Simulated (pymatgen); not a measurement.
# Reading strain from powder lines: RhS₂

RhS₂ in the cubic space group Pa3̄; a = 5.570 Å. Kinematic patterns for X-rays of 0.6199 Å, computed for this cell and for copies with all axes scaled by −1.0 % and +0.5 %.

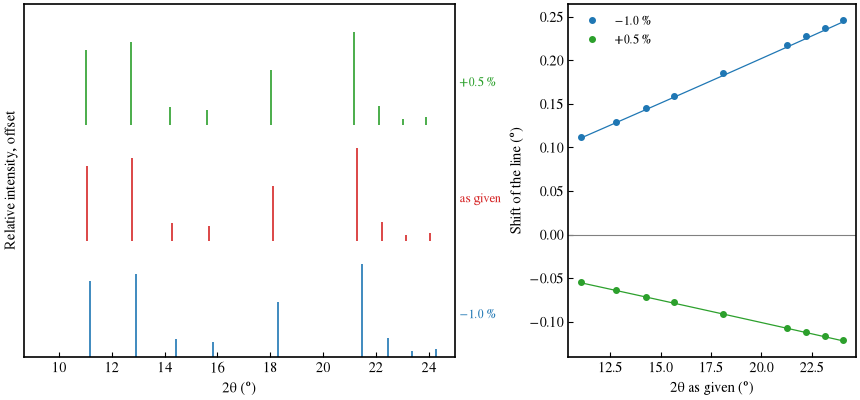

When every axis shrinks by 1.0 %, (111) at 11.06° moves by 0.11° and (321) at 24.04° by 0.25°. Differentiating Bragg's law gives Δ(2θ) = −2 tan θ · Δd/d (the curves on the right), so the same strain shifts lines at high angles most. That's why lattice constants are best taken from them.

Wall times of the underlying runs (pymatgen, X-ray powder pattern, RhS2): 2 runs, 1.2 to 1.3 s each, on 1 thread of Arm Neoverse V2, shared host.
